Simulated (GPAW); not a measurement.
## O K ELNES/XANES of Rb2O (R-3m) from DFT

What does one-electron theory with a core hole give for the O K edge of Rb2O (R-3m)?

Method: X-ray absorption from dipole matrix elements to empty bands, plane-wave PAW LDA, in GPAW 26.7.0.

## Step 1: Set-up

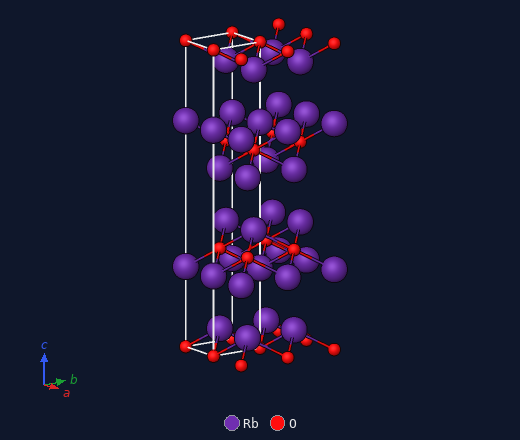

The cell as given, slightly off an axis (rubidium purple, oxygen red). 2×2×1 cells are drawn. This picture shows the conventional cell, with its axes. Bonds to atoms that aren't drawn are left out. Some periodic images of atoms are drawn too.

As a file:

```xyz
3
Lattice="2.1625 1.2485 5.9390 -2.1625 1.2485 5.9390 0.0000 -2.4970 5.9390" Properties=species:S:1:pos:R:3 pbc="T T T"
Rb    0.0000    0.0000   13.1525
Rb    0.0000    0.0000    4.6645
O     0.0000    0.0000    0.0000
```

## Step 2: Ground state of the crystal

The ground state comes first: it tells whether the system has a gap, which decides how the excited electron is treated.

Contents of scf.py:

```python
import numpy as np
from ase import Atoms
from ase.parallel import parprint, paropen
from gpaw import GPAW, PW, FermiDirac, Mixer, MixerDif, setup_paths
from gpaw.test import gen
setup_paths.insert(0, '.')
gen('O', name='nch1s', xcname='LDA', corehole=(1, 0, 0), write_xml=True)
from gpaw.mpi import world
world.barrier()

atoms = Atoms('Rb2O',
    cell=[[2.16248784, 1.24851294, 5.93898765],
     [-2.16248784, 1.24851294, 5.93898765],
     [0, -2.49702588, 5.93898765]],
    scaled_positions=[[0.738199, 0.738199, 0.738199],
     [0.261801, 0.261801, 0.261801],
     [0, 0, 0]],
    pbc=True)
atoms.calc = calc = GPAW(legacy_gpaw=True, mode=PW(500, force_complex_dtype=True), xc='LDA', setups={2: 'nch1s'},
    kpts={'size': (7, 7, 7), 'gamma': True}, occupations=FermiDirac(0.05),
    charge=0, mixer=Mixer(0.1, 5, 50), maxiter=150,
    convergence={'density': 0.0001, 'eigenstates': 1e-6}, txt='scf.txt')
energy = atoms.get_potential_energy() + calc.get_reference_energy()
ef = calc.get_fermi_level()
out = dict(energy=energy, fermi=ef, forces=atoms.get_forces().tolist())
parprint(f'all-electron energy {energy:.4f} eV, Fermi level {ef:.4f} eV')
ev = np.array([[calc.get_eigenvalues(k, s) for k in range(len(calc.get_ibz_k_points()))] for s in range(calc.get_number_of_spins())])
out['homo'], out['lumo'], out['counts'] = ev[ev < ef].max(), ev[ev > ef].min(), sorted(set((ev < ef).sum((0, 2)).tolist()))
out['filled'] = (ev[:, 0] < ef).sum(1).tolist()
import json
with paropen('out.json', 'w') as f:
    json.dump(out, f)
```

Launch:

```console
$ OMP_NUM_THREADS=1 mpirun -n 2 gpaw python scf.py
```

Numbers of over 12 decimals in the logs are rounded to 6 here.

The program printed:

```text
Input parameters:
  convergence: {density: 0.0001,
                eigenstates: 1e-06}
  kpts: {gamma: True,
         size: (7, 7, 7)}
  maxiter: 150
  mixer: {backend: pulay,
          beta: 0.1,
          method: separate,
          nmaxold: 5,
          weight: 50}
  mode: {ecut: 500.0,
         force_complex_dtype: True,
         name: pw}
  occupations: {fixmagmom: False,
                name: fermi-dirac,
                width: 0.05}
  setups: {2: nch1s}

Initialize ...

[... PAW data sets ...]

Reference energy: -164041.421489  # eV

Spin-paired calculation

[... convergence settings ...]
Symmetries present (total): 4
  [... symmetry matrices ...]

343 k-points: 7 x 7 x 7 Monkhorst-Pack grid
100 k-points in the irreducible part of the Brillouin zone
       k-points in crystal coordinates                weights
   0:     0.00000000    0.00000000    0.00000000          1/343
   1:     0.00000000    0.00000000    0.14285714          2/343
   2:     0.00000000    0.00000000    0.28571429          2/343
   3:     0.00000000    0.00000000    0.42857143          2/343
   4:     0.14285714   -0.14285714    0.00000000          2/343
   5:     0.14285714   -0.14285714    0.14285714          4/343
   6:     0.14285714   -0.14285714    0.28571429          4/343
   7:     0.14285714   -0.14285714    0.42857143          4/343
   8:     0.14285714    0.00000000   -0.42857143          4/343
   9:     0.14285714    0.00000000   -0.28571429          4/343
          ...
  99:     0.42857143    0.42857143    0.42857143          2/343

Wave functions: Plane wave expansion
  Cutoff energy: 500.000 eV
  Number of coefficients (min, max): 2426, 2463
  Pulay-stress correction: 0.000000 eV/Ang^3 (de/decut=0.000000)
  Using FFTW library
  Wavefunction extrapolation:
    Improved wavefunction reuse through dual PAW basis

Occupation numbers: Fermi-Dirac:
  width: 0.0500  # eV

Eigensolver
   Davidson(niter=2)

Densities:
  Coarse grid: 35*35*35 grid
  Fine grid: 70*70*70 grid
  Total Charge: 0.000000

Density mixing:
  Method: separate
  Backend: pulay
  Linear mixing parameter: 0.1
  old densities: 5
  Width of damping distribution: 1.1
  Damping of long wavelength oscillations: 50

[... Hamiltonian set-up ...]
Number of atoms: 3
Number of atomic orbitals: 14
Number of bands in calculation: 14
Number of valence electrons: 24
Bands to converge: occupied

... initialized

Initializing position-dependent things.

Density initialized from atomic densities
Creating initial wave functions:
  14 bands from LCAO basis set

       Rb

       Rb

       O

Atomic positions and initial magnetic moments

Positions:
   0 Rb     0.000000    0.000000   13.152464    ( 0.0000,  0.0000,  0.0000)
   1 Rb     0.000000   -0.000000    4.664499    ( 0.0000,  0.0000,  0.0000)
   2 O      0.000000    0.000000    0.000000    ( 0.0000,  0.0000,  0.0000)

Unit cell:
           periodic     x           y           z      points  spacing
  1. axis:    yes    2.162488    1.248513    5.938988    35     0.1047
  2. axis:    yes   -2.162488    1.248513    5.938988    35     0.1047
  3. axis:    yes    0.000000   -2.497026    5.938988    35     0.1047

  Lengths:   6.442570   6.442570   6.442570
  Angles:   39.224876  39.224876  39.224876

Effective grid spacing dv^(1/3) = 0.1309

iter:   1   -14.390170
iter:   2   -12.282106   -0.97  -0.99
iter:   3   -10.796601   -0.63  -1.08
iter:   4   -11.546673   -0.96  -1.28
iter:   5   -10.620397   -1.24  -1.23
iter:   6   -10.744202   -0.95  -1.62
iter:   7   -10.666184   -1.20  -1.53
iter:   8   -10.638498   -2.62  -1.66
iter:   9   -10.542391   -1.99  -1.75
iter:  10   -10.560596   -1.98  -2.44
iter:  11   -10.543429   -2.73  -2.10
iter:  12   -10.544099   -3.41  -2.79
iter:  13   -10.544843c  -3.41  -2.93
iter:  14   -10.543967c  -4.69  -2.64
iter:  15   -10.543712c  -3.97  -2.82
iter:  16   -10.543664c  -5.51  -3.31
iter:  17   -10.543658c  -5.22  -3.48
iter:  18   -10.543658c  -5.73  -3.46
iter:  19   -10.543673c  -5.68  -3.81
iter:  20   -10.543662c  -6.49c -3.90
iter:  21   -10.543658c  -6.42c -4.21c

Converged after 21 iterations.

Dipole moment: (0.000000, 0.000000, -0.000000) |e|*Ang

Energy contributions relative to reference atoms: (reference = -164041.421489)

Kinetic:         +4.888690
Potential:       -1.871472
External:        +0.000000
XC:             -13.547653
Entropy (-ST):   -0.000733
Local:           -0.012857
SIC:             +0.000000
--------------------------
Free energy:    -10.544024
Extrapolated:   -10.543658

Showing only first 2 kpts
 Kpt  Band  Eigenvalues  Occupancy
  0    10      1.94879    1.99999
  0    11      1.94879    1.99999
  0    12      2.64714    0.45991
  0    13      6.76690    0.00000

  1    10      1.77052    2.00000
  1    11      2.00455    1.99998
  1    12      3.19542    0.00001
  1    13      6.72860    0.00000

Fermi level: 2.58671

Gap: 0.368 eV
Transition (v -> c):
  (s=0, k=72, n=11, [0.43, 0.00, -0.43]) -> (s=0, k=0, n=12, [0.00, 0.00, 0.00])
Direct/indirect transitions are different
Direct gap: 0.698 eV
Transition at: (s=0, k=0, n=11, [0.00, 0.00, 0.00])

Forces in eV/Ang:
  0 Rb    0.00000    0.00000   -0.30131
  1 Rb    0.00000   -0.00000    0.30131
  2 O     0.00000    0.00000    0.00000
Scalar-relativistic atomic LDA calculation for O (Oxygen, Z=8)
Core hole in 1s state (1s occupation: 2.0)
300 radial gridpoints.
|------------------------------------------------|
|------------------------------------------------|
[... the atom generator's iteration count ...]

Energy contributions:
-------------------------
Kinetic:      +74.266897
XC:            -7.772280
Potential:   -141.018865
-------------------------
Total:        -74.524248

state      eigenvalue         ekin         rmax
-----------------------------------------------
1s^2.0 :   -18.772897    28.821965        0.130
2s^2.0 :    -0.872866     3.204810        0.874
2p^4.0 :    -0.337925     2.553337        0.813
-----------------------------------------------
(units: Bohr and Hartree)

Generating PAW setup
Kinetic energy of the core from tauc = 57.689706
Cutoffs:
rc(s)=1.300
rc(p)=1.130
rc(d)=1.170
rc(vbar)=1.300
rc(comp)=1.260
rc(nct)=1.300

Kinetic energy of the core states: 57.643930
Charge: 0.0
Core electrons: 2.0
Valence electrons: 6.0
Pseudo-core charge: 0.000776
Shape function alpha=6.299
Pseudo-electron charge 5.666261
state    eigenvalue         norm
--------------------------------
2s(2) :    -0.872866     1.079797
*s    :     0.127134
2p(4) :    -0.337925     0.876472
*p    :     0.662075
*d    :     0.000000
--------------------------------

Diagonalizing with gridspacing h=0.050

state   all-electron     PAW
-------------------------------
2s:      -0.872866    -0.873954
2p:      -0.337925    -0.341740
*d:                    0.050276
*f:                    0.077289
-------------------------------
all-electron energy -164051.9651 eV, Fermi level 2.5867 eV
```

It took 81 s on 2 MPI ranks of Arm Neoverse V2, shared host; peak memory 0.25 GiB; 2.6 min of CPU time.

The mesh shows a gap of 0.37 eV, so the hole is first treated in a charged cell, without the excited electron.

## Step 3: Spectrum without a core hole, O atom 3

Without a hole the spectrum is the empty density of states of the right symmetry on the absorber, weighted by matrix elements. It needs only the small cell and serves as the baseline. The data set with a hole of occupation 0 only carries the core orbital.

The absorber has 6 Rb at 2.80 Å (distorted octahedral, site symmetry -3m).

Contents of xas.py:

```python
import numpy as np
from ase import Atoms
from ase.parallel import parprint, paropen
from gpaw import GPAW, PW, FermiDirac, Mixer, MixerDif, setup_paths
from gpaw.test import gen
setup_paths.insert(0, '.')
gen('O', name='nch1s', xcname='LDA', corehole=(1, 0, 0), write_xml=True)
from gpaw.mpi import world
world.barrier()

atoms = Atoms('Rb2O',
    cell=[[2.16248784, 1.24851294, 5.93898765],
     [-2.16248784, 1.24851294, 5.93898765],
     [0, -2.49702588, 5.93898765]],
    scaled_positions=[[0.738199, 0.738199, 0.738199],
     [0.261801, 0.261801, 0.261801],
     [0, 0, 0]],
    pbc=True)
atoms.calc = calc = GPAW(legacy_gpaw=True, mode=PW(500, force_complex_dtype=True), xc='LDA', setups={2: 'nch1s'},
    kpts={'size': (7, 7, 7), 'gamma': True}, occupations=FermiDirac(0.02),
    charge=0, mixer=Mixer(0.1, 5, 50), maxiter=150,
    convergence={'density': 0.0001, 'eigenstates': 1e-6}, txt='scf.txt')
energy = atoms.get_potential_energy() + calc.get_reference_energy()
ef = calc.get_fermi_level()
out = dict(energy=energy, fermi=ef, forces=atoms.get_forces().tolist())
parprint(f'all-electron energy {energy:.4f} eV, Fermi level {ef:.4f} eV')
ev = np.array([[calc.get_eigenvalues(k, s) for k in range(len(calc.get_ibz_k_points()))] for s in range(calc.get_number_of_spins())])
out['homo'], out['lumo'], out['counts'] = ev[ev < ef].max(), ev[ev > ef].min(), sorted(set((ev < ef).sum((0, 2)).tolist()))
out['filled'] = (ev[:, 0] < ef).sum(1).tolist()

from ase.units import Ha
from gpaw.xas import dipole_matrix_elements
nb = int(calc.get_number_of_electrons() / 2) + 60
top, nb = nb, nb + 8 + nb // 12
nscf = calc.fixed_density(kpts={'size': (4, 4, 4), 'gamma': True}, nbands=nb,
    convergence={'bands': top, 'eigenstates': 1e-5}, maxiter=60, txt='nscf.txt')
cell = atoms.cell.array
ops = [cell.T @ U.T @ np.linalg.inv(cell.T) for U in nscf.wfs.kd.symmetry.op_scc]
filled = [12]  # bands filled in the ground state, by spin
E = np.arange(-25, 34, 0.1)
fwhm = np.interp(E, [4, 25], [0.9, 3.5])
Y, X, zero, highest = 0, 0, 1e9, 1e9
for spin in range(nscf.get_number_of_spins()):
    wfs = nscf.wfs
    A = dipole_matrix_elements(wfs.setups[2])
    eps = np.zeros((wfs.kd.nibzkpts, nb))
    d = np.zeros((3, A.shape[1], wfs.kd.nibzkpts, nb), complex)
    for kpt in wfs.kpt_u:
        if kpt.s == spin and 2 in kpt.P_ani:
            eps[kpt.k] = kpt.eps_n * Ha
            d[:, :, kpt.k] = (kpt.weight * wfs.nspins / 2) ** 0.5 * np.inner(A, kpt.P_ani[2])
    world.sum(eps)
    world.sum(d)
    T = np.einsum('amkn,bmkn->abkn', d, d.conj()).real
    T = sum(np.einsum('ai,ijkn,bj->abkn', R, T, R) for R in ops) / len(ops)
    empty = np.ones_like(eps, bool) & (np.arange(nb) >= filled[spin])
    zero, highest = min(zero, eps[empty].min()), min(highest, eps[:, top - 1].min())
    lines = [(eps, T, empty)] if spin == 0 else lines + [(eps, T, empty)]
for eps, T, empty in lines:
    f = np.einsum('aakn->akn', T).reshape(3, -1)
    x = eps.ravel() - zero
    w = np.interp(x, E, fwhm) / 2.35482
    g = np.exp(-0.5 * ((E[:, None] - x) / w) ** 2) / (w * (2 * np.pi) ** 0.5)
    Y = Y + (f * empty.ravel()) @ g.T
    X = X + (f * ~empty.ravel()) @ g.T
out.update(E=E.round(2).tolist(), xas=Y.tolist(), xes=X.tolist(), zero=zero, valid=highest - zero, nk=len(eps), nb=nb)
for i in range(0, len(E), 10):
    parprint(f'{E[i]:7.2f}', *(f'{v:10.3e}' for v in Y[:, i]))
import json
with paropen('out.json', 'w') as f:
    json.dump(out, f)
```

Launch:

```console
$ OMP_NUM_THREADS=1 mpirun -n 2 gpaw python xas.py
```

The program printed:

```text
Input parameters:
  convergence: {density: 0.0001,
                eigenstates: 1e-06}
  kpts: {gamma: True,
         size: (7, 7, 7)}
  maxiter: 150
  mixer: {backend: pulay,
          beta: 0.1,
          method: separate,
          nmaxold: 5,
          weight: 50}
  mode: {ecut: 500.0,
         force_complex_dtype: True,
         name: pw}
  occupations: {fixmagmom: False,
                name: fermi-dirac,
[...]
*p    :     0.662075
*d    :     0.000000
--------------------------------

Diagonalizing with gridspacing h=0.050

state   all-electron     PAW
-------------------------------
2s:      -0.872866    -0.873954
2p:      -0.337925    -0.341740
*d:                    0.050276
*f:                    0.077289
-------------------------------
all-electron energy -164051.9654 eV, Fermi level 2.5010 eV
[...]
32.00  6.826e-05  6.826e-05  7.236e-05
  33.00  6.580e-05  6.580e-05  6.515e-05
[key lines of the parts left out:]
Converged after 22 iterations.
Dipole moment: (0.000000, 0.000000, -0.000000) |e|*Ang
Free energy:    -10.543878
Fermi level: 2.50103
```

The job ended after 2.2 min (2 MPI ranks; peak memory 0.34 GiB).

The O K spectrum, O atom 3, no core hole (energy from the lowest empty level; intensity scaled to a mean of 1 over the first 20 eV; polarised curves are means over the symmetry-equivalent atoms):

```csv
E (eV),isotropic,ε ⊥ c,ε ∥ c
-2.0,0.00,0.00,0.00
-0.5,0.00,0.00,0.00
1.0,0.68,0.64,0.75
2.5,0.60,0.64,0.51
4.0,1.11,0.43,2.46
5.5,1.36,1.55,0.99
7.0,1.17,1.21,1.10
8.5,1.90,1.97,1.76
10.0,1.18,1.28,0.97
11.5,1.28,1.30,1.25
13.0,0.86,0.94,0.72
14.5,0.98,1.04,0.86
16.0,0.73,0.74,0.70
17.5,0.65,0.54,0.87
19.0,0.83,0.78,0.94
20.5,0.86,0.85,0.88
22.0,0.78,0.75,0.84
23.5,0.74,0.73,0.77
25.0,0.82,0.83,0.79
26.5,0.83,0.90,0.70
28.0,0.83,0.90,0.69
29.5,0.81,0.82,0.81
31.0,0.83,0.80,0.88
```

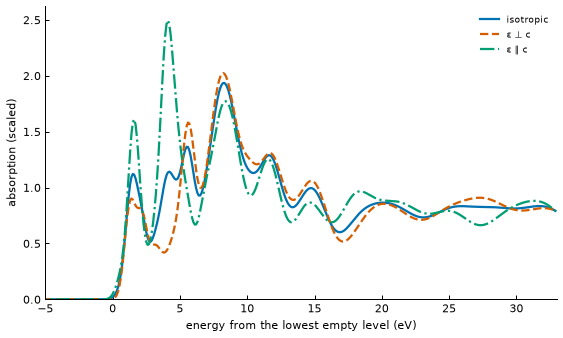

The O K edge, O atom 3, no core hole: main maxima at 5.5, 8.3 and 11.6 eV.

Main maxima below 24 eV (height): 1.5 eV (1.12), 4.2 eV (1.14), 5.5 eV (1.36), 8.3 eV (1.94), 11.6 eV (1.29) and 14.7 eV (1.00). A K edge sees empty p states on the absorber.

The same matrix elements for filled bands give the O K emission of O atom 3 (ground-state approximation; energy from the lowest empty level, largest value 1):

```csv
E (eV),emission
-24.0,0.00
-22.5,0.00
-21.0,0.00
-19.5,0.00
-18.0,0.00
-16.5,0.00
-15.0,0.00
-13.5,0.00
-12.0,0.00
-10.5,0.00
-9.0,0.00
-7.5,0.00
-6.0,0.00
-4.5,0.00
-3.0,0.00
-1.5,0.15
0.0,0.34
1.5,0.00
3.0,0.00
```

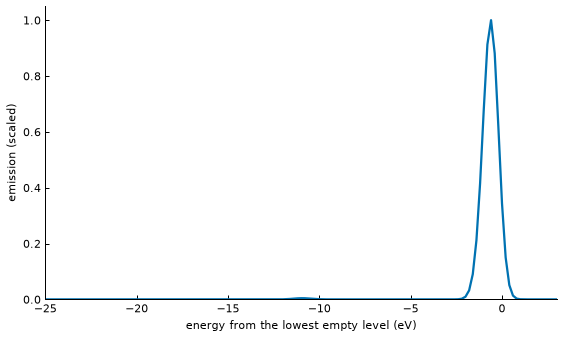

X-ray emission from the filled bands.

Emission maxima: -0.6 eV (1.00).

## Step 4: Reference energy of the supercell

The photon energy needs a difference of total energies, so the cell and mesh of the coming hole run are first run without a hole.

scf.py: that of step 2 with these lines changed.

```diff
@@ -10,12 +10,18 @@
 
-atoms = Atoms('Rb2O',
-    cell=[[2.16248784, 1.24851294, 5.93898765],
-     [-2.16248784, 1.24851294, 5.93898765],
-     [0, -2.49702588, 5.93898765]],
-    scaled_positions=[[0.738199, 0.738199, 0.738199],
-     [0.261801, 0.261801, 0.261801],
-     [0, 0, 0]],
+atoms = Atoms('Rb6O3',
+    cell=[[0, 2.49702588, -5.93898765],
+     [6.48746353, 3.74553881, 0],
+     [6.48746353, -3.74553881, 0]],
+    scaled_positions=[[0.785403, 0.738199, 0.261801],
+     [0.785403, 0.07153233, 0.59513433],
+     [0.785403, 0.40486567, 0.92846767],
+     [0.214597, 0.261801, 0.738199],
+     [0.214597, 0.59513433, 0.07153233],
+     [0.214597, 0.92846767, 0.40486567],
+     [0, 0, 0],
+     [0, 0.33333333, 0.33333333],
+     [0, 0.66666667, 0.66666667]],
     pbc=True)
-atoms.calc = calc = GPAW(legacy_gpaw=True, mode=PW(500, force_complex_dtype=True), xc='LDA', setups={2: 'nch1s'},
-    kpts={'size': (7, 7, 7), 'gamma': True}, occupations=FermiDirac(0.05),
+atoms.calc = calc = GPAW(legacy_gpaw=True, mode=PW(500, force_complex_dtype=True), xc='LDA', setups={6: 'nch1s'},
+    kpts={'size': (2, 2, 2), 'gamma': True}, occupations=FermiDirac(0.02),
     charge=0, mixer=Mixer(0.1, 5, 50), maxiter=150,
```

Launch:

```console
$ OMP_NUM_THREADS=1 mpirun -n 2 gpaw python scf.py
```

The program printed:

```text
Input parameters:
  convergence: {density: 0.0001,
                eigenstates: 1e-06}
  kpts: {gamma: True,
         size: (2, 2, 2)}
  maxiter: 150
  mixer: {backend: pulay,
          beta: 0.1,
          method: separate,
          nmaxold: 5,
          weight: 50}
  mode: {ecut: 500.0,
         force_complex_dtype: True,
         name: pw}
  occupations: {fixmagmom: False,
                name: fermi-dirac,
[...]
2s(2) :    -0.872866     1.079797
*s    :     0.127134
2p(4) :    -0.337925     0.876472
*p    :     0.662075
*d    :     0.000000
--------------------------------

Diagonalizing with gridspacing h=0.050

state   all-electron     PAW
-------------------------------
2s:      -0.872866    -0.873954
2p:      -0.337925    -0.341740
*d:                    0.050276
*f:                    0.077289
-------------------------------
all-electron energy -492155.8848 eV, Fermi level 2.4990 eV
[key lines of the parts left out:]
Converged after 28 iterations.
Dipole moment: (0.000000, -0.000000, 0.000000) |e|*Ang
Free energy:    -31.620352
Fermi level: 2.49905
```

Run time: 35 s. Hardware: 2 MPI ranks; peak memory 0.28 GiB; 69 s of CPU time.

Reference energy: -492155.885 eV with the cores included.

(Continued in part 2 of 3.)

[Banner, clock and machine lines of the logs are left out without a mark of their own.]

[Logs are printed without paths, hosts, clocks, repeated set-up lines and the standing remarks that a program may print on its own settings, such as how far it seeks lower states.]

[Hosts, paths, dates, database ids (printed as entryN), source tags and the programs' standing remarks are cut or masked in the printed files.]

[Lists of maxima count a maximum above −3 eV only where it reaches 4 % of the highest in the window and stands out from its surroundings by 2 % of it (1.5 % where it reaches 55 %); shoulders and weaker maxima are passed over, and of the rest the first, up to two pre-edge ones and the few strongest are named.]
